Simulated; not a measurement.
## Nudged elastic band, with input and output: AlH$_{3}$ClF

- system: AlH$_{3}$ClF
- method: RKS PBE0-D4/def2-SVP

Figures and captions count atoms from 1; the log counts them from 0 in places.

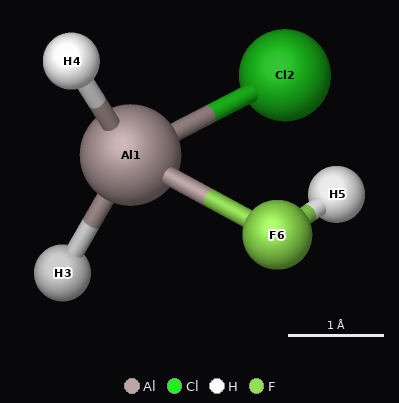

The input geometry (ball-and-stick view, seen at a tilt; atoms are numbered from 1 in the order of the input). Sticks mark near contacts. Bond lengths as drawn: Al–Cl 2.18 Å, Al–F 2.03 Å, Al–H 1.57 Å and F–H 0.96 Å.

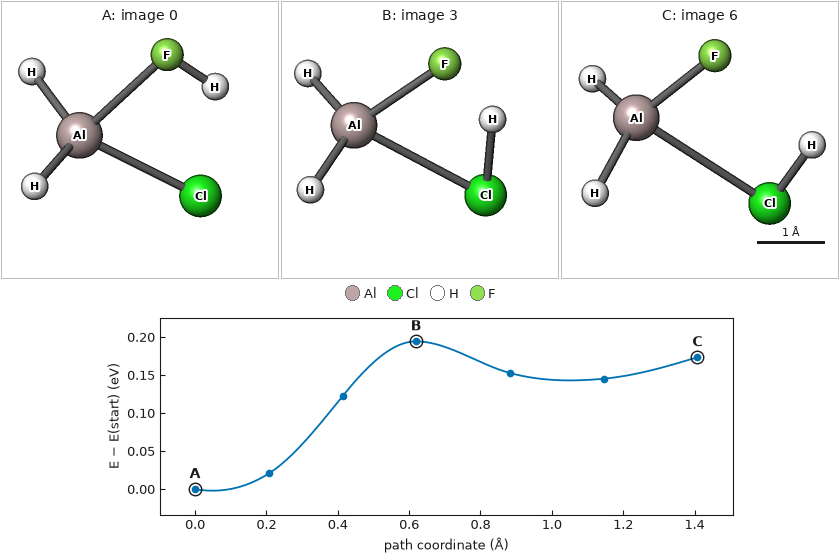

Images of the last band (counted from 0; ball-and-stick, seen at a tilt) above the energy along the path; the line is a cubic interpolation that uses the forces. The highest image is number 3, 0.194 eV above the start and 0.021 eV above the end (the climbing image); the end lies 0.173 eV above the start. The path is 1.41 Å long. The band converged in 7 iterations. The end points carry forces over 0.1 eV/Å, so they aren't fully relaxed minima and the barriers are approximate.

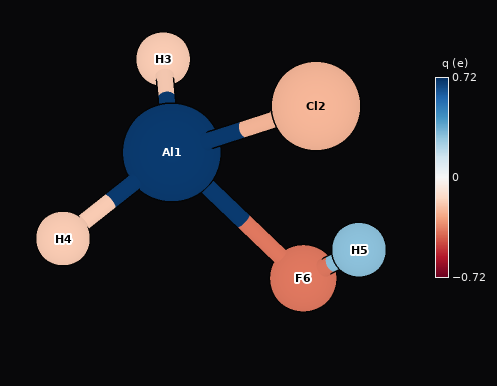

Mulliken charges, as the colour of each atom (ball-and-stick view, seen at a tilt; atoms are numbered from 1 in the order of the input). By element: Al +0.69, Cl −0.24, H −0.18 to +0.29 and F −0.38 e.

The input and output of the run follow.

**Input file**
```yaml
crystal:
  periodic: [false, false, false]
  atoms:
    - {symbol: Al, position_ang: [-0.592292, 0.103937, -0.327078]}
    - {symbol: Cl, position_ang: [1.268411, 1.169181, -0.726396]}
    - {symbol: H, position_ang: [-0.923260, -1.047189, -1.348106]}
    - {symbol: H, position_ang: [-1.630015, 0.898681, 0.549643]}
    - {symbol: H, position_ang: [1.314787, -0.296632, 0.793655]}
    - {symbol: F, position_ang: [0.562368, -0.827878, 1.058282]}
basis:
  gaussian: {orbitals: def2-SVP}
hamiltonian: {xc: pbe0, dispersion: d4}
neb:
  images: 5
  climbing: true
  max_iterations: 40
  initial_path: idpp
  final_atoms:
    - {symbol: Al, position_ang: [-0.777539, -0.246030, -0.037222]}
    - {symbol: Cl, position_ang: [1.436695, 1.057477, -0.549195]}
    - {symbol: H, position_ang: [-0.975728, -1.000283, -1.409275]}
    - {symbol: H, position_ang: [-1.680192, 0.939512, 0.482750]}
    - {symbol: H, position_ang: [1.850872, 0.284834, 0.397060]}
    - {symbol: F, position_ang: [0.145893, -1.035411, 1.115883]}
```

Command:
```bash
dft run in.yaml --threads 2 --pin off --events-out ev --progress --plain --max-ram 4352MiB
```

**What the program printed**
```
Functional definition: PBE0
  name "PBE0"
  cite "Adamo & Barone, J. Chem. Phys. 110, 6158 (1999) doi:10.1063/1.478522"
  cite "Perdew, Burke & Ernzerhof, Phys. Rev. Lett. 77, 3865 (1996) doi:10.1103/PhysRevLett.77.3865"
  parent pbe
  parameter a = 0.25
  parameter kappa = 0.804
  parameter beta = 0.06672455060314922
  exchange = (1 - a)*pbe_x(kappa = kappa, mu = beta*pi^2/3) + a*exact_x
  correlation = pbe_c(beta = beta)
648 factors; integrals over basis functions are off by at most 4.2e-4 eV
mean field evaluation 1: about -21868.2079 eV, gradient 2.3e1 eV
mean field evaluation 2: about -21868.1635 eV, gradient 2.6e1 eV
mean field evaluation 4: about -21869.1874 eV, gradient 7.2e-1 eV
mean field evaluation 8: about -21869.1963 eV, gradient 6.0e-3 eV
mean field -21869.19632239 eV, -803.6781413743 hartree, gradient 2.0e-5 eV, S^2 0.000000; 0 other end points of the search recorded, 0 dependent functions left out
the calculation of the forces begins
reference -21869.19634841 eV, -803.6781423303 hartree; 21, 21 occupied and 44, 44 virtual orbitals, 648 factors
650 factors; integrals over basis functions are off by at most 9.1e-4 eV
mean field evaluation 16: about -21868.9995 eV, gradient 2.2e0 eV
mean field -21869.02362393 eV, -803.6717948227 hartree, gradient 2.0e-5 eV, S^2 0.000000; 0 other end points of the search recorded, 0 dependent functions left out
[... from here on the field's lines of each further geometry are left out, up to the last ...]
WARN: NEB end point (image 0): max|allowed force component| = 1.187e-1 eV/Å (the criterion of neb.relax_end_points is 1.000e-2). That is over neb.f_tol: it is no minimum, so the barrier can be far off. Relax it first
WARN: NEB end point (image 6): max|allowed force component| = 3.255e-1 eV/Å (the criterion of neb.relax_end_points is 1.000e-2). That is over neb.f_tol: it is no minimum, so the barrier can be far off. Relax it first
NEB iter   1: max|band force component| = 2.165e0 eV/Å  barrier→ = 1.0023 eV  barrier← = 0.8288 eV  Δτ_max = 0.2000 Å  (163 SCF iters)
NEB iter   2: max|band force component| = 1.151e0 eV/Å  barrier→ = 0.2646 eV  barrier← = 0.0911 eV  Δτ_max = 0.2000 Å  (136 SCF iters)
NEB iter   3: max|band force component| = 1.490e0 eV/Å  barrier→ = 0.3175 eV  barrier← = 0.1441 eV  Δτ_max = 0.0991 Å  (131 SCF iters)
NEB iter   4: max|band force component| = 4.097e-1 eV/Å  barrier→ = 0.2121 eV  barrier← = 0.0386 eV  CI = image 3  Δτ_max = 0.0854 Å  (131 SCF iters)
NEB iter   5: max|band force component| = 1.849e-1 eV/Å  barrier→ = 0.1983 eV  barrier← = 0.0249 eV  CI = image 3  Δτ_max = 0.0331 Å  (135 SCF iters)
NEB iter   6: max|band force component| = 1.052e-1 eV/Å  barrier→ = 0.1950 eV  barrier← = 0.0215 eV  CI = image 3  Δτ_max = 0.0134 Å  (130 SCF iters)
the calculation of the forces begins
reference -21869.04971172 eV, -803.6727535313 hartree; 21, 21 occupied and 44, 44 virtual orbitals, 650 factors
these checks for a lower state are left out or cut short: stability, starts, cluster_reference, orbital_swaps, neighbouring_geometries, increment
650 factors; integrals over basis functions are off by at most 8.4e-4 eV
mean field -21869.05325168 eV, -803.6728836225 hartree, gradient 2.0e-6 eV, S^2 0.000000; 0 other end points of the search recorded, 0 dependent functions left out
the calculation of the forces begins
reference -21869.05327898 eV, -803.6728846257 hartree; 21, 21 occupied and 44, 44 virtual orbitals, 650 factors
NEB iter   7: max|band force component| = 2.611e-2 eV/Å  barrier→ = 0.1944 eV  barrier← = 0.0209 eV  CI = image 3  Δτ_max = 0.0000 Å  (670 SCF iters)
Total energy: -21869.07993557 eV, -803.6738642374 hartree
Atom 0 at    -0.662886    -0.100487    -0.146216 Å, force    -0.012679     0.004475     0.000105 eV/Å
Atom 1 at     1.422582     1.049320    -0.546465 Å, force     0.004533     0.002828     0.003586 eV/Å
Atom 2 at    -0.941665    -1.057343    -1.366890 Å, force     0.005755    -0.003361     0.002789 eV/Å
Atom 3 at    -1.655266     0.904236     0.553313 Å, force     0.002317     0.000520    -0.000573 eV/Å
Atom 4 at     1.334187     0.020328     0.481017 Å, force    -0.001849    -0.000821    -0.007832 eV/Å
Atom 5 at     0.503047    -0.815954     1.025241 Å, force     0.001922    -0.003640     0.001925 eV/Å
Dipole moment:     0.048690     0.019189    -0.002648 e Å
```

**The last band as extended XYZ (Å, eV, eV/Å)**
```
6
Properties=species:S:1:pos:R:3:forces:R:3 image=0 energy=-21869.27428
Al   -0.5923    0.1039   -0.3271   -0.1158  -0.0625   0.0209
Cl    1.2684    1.1692   -0.7264    0.1187   0.0366   0.0066
H    -0.9233   -1.0472   -1.3481   -0.0067  -0.0422  -0.0443
H    -1.6300    0.8987    0.5496   -0.0356   0.0374   0.0334
H     1.3148   -0.2966    0.7937    0.0966   0.0557  -0.0210
F     0.5624   -0.8279    1.0583   -0.0572  -0.0250   0.0043
6
Properties=species:S:1:pos:R:3:forces:R:3 image=1 energy=-21869.25365
Al   -0.6134    0.0429   -0.2739    0.0227   0.1223  -0.1136
Cl    1.3136    1.1174   -0.6603   -0.0969   0.0691  -0.1004
H    -0.9365   -1.0647   -1.3487    0.0094  -0.0120   0.0207
H    -1.6444    0.8884    0.5679    0.0098  -0.0131   0.0103
H     1.2892   -0.1866    0.6766    0.0129  -0.1356   0.1337
F     0.5916   -0.7973    1.0384    0.0420  -0.0308   0.0493
6
Properties=species:S:1:pos:R:3:forces:R:3 image=2 energy=-21869.15200
Al   -0.6353   -0.0326   -0.2082    0.0772   0.2216  -0.1857
Cl    1.3678    1.0787   -0.5900   -0.1521   0.0820  -0.1305
H    -0.9372   -1.0658   -1.3589    0.0101  -0.0301   0.0363
H    -1.6555    0.8866    0.5653    0.0118  -0.0322   0.0254
H     1.2818   -0.0797    0.5708   -0.1477  -0.3219   0.2513
F     0.5782   -0.7872    1.0210    0.2008   0.0806   0.0031
6
Properties=species:S:1:pos:R:3:forces:R:3 image=3 energy=-21869.07991
Al   -0.6629   -0.1005   -0.1462   -0.0127   0.0045   0.0001
Cl    1.4226    1.0493   -0.5465    0.0045   0.0028   0.0036
H    -0.9417   -1.0573   -1.3669    0.0058  -0.0034   0.0028
H    -1.6553    0.9042    0.5533    0.0023   0.0005  -0.0006
H     1.3342    0.0203    0.4810   -0.0018  -0.0008  -0.0078
F     0.5030   -0.8160    1.0252    0.0019  -0.0036   0.0019
6
Properties=species:S:1:pos:R:3:forces:R:3 image=4 energy=-21869.12148
Al   -0.7154   -0.1745   -0.0871   -0.0297  -0.0375   0.0306
Cl    1.4754    1.0562   -0.5339    0.0246   0.0107  -0.0027
H    -0.9516   -1.0383   -1.3859   -0.0051   0.0046  -0.0073
H    -1.6658    0.9228    0.5305   -0.0057   0.0069  -0.0086
H     1.4754    0.1190    0.4254    0.0719   0.0518  -0.0235
F     0.3820   -0.8851    1.0511   -0.0561  -0.0365   0.0115
6
Properties=species:S:1:pos:R:3:forces:R:3 image=5 energy=-21869.12900
Al   -0.7603   -0.2203   -0.0576    0.0034   0.0057  -0.0037
Cl    1.4765    1.0693   -0.5457    0.0069   0.0043  -0.0026
H    -0.9766   -1.0271   -1.3987    0.0007  -0.0033   0.0008
H    -1.6868    0.9283    0.5070   -0.0008  -0.0008   0.0034
H     1.6705    0.2028    0.4144   -0.0305  -0.0182   0.0077
F     0.2767   -0.9529    1.0806    0.0203   0.0123  -0.0056
6
Properties=species:S:1:pos:R:3:forces:R:3 image=6 energy=-21869.10081
Al   -0.7767   -0.2491   -0.0338   -0.2986   0.1850  -0.3012
Cl    1.4304    1.0622   -0.5564   -0.0236   0.1479  -0.1604
H    -0.9774   -1.0062   -1.4039   -0.0027  -0.0420  -0.0483
H    -1.6819    0.9337    0.4880   -0.0335   0.0427   0.0343
H     1.8513    0.2926    0.3893    0.0329  -0.1718   0.1884
F     0.1543   -1.0332    1.1168    0.3255  -0.1619   0.2872
```

**Results in brief**

- outcome: converged
- highest image above the start: 0.194 eV
- highest image above the end: 0.021 eV
- dipole moment (one image of the band): 0.25 D
- hardware: 2 threads of Intel Xeon, 63 GiB of memory available, shared host
- wall time: 41 s (CPU time 77 s)
- peak memory: 0.36 GiB
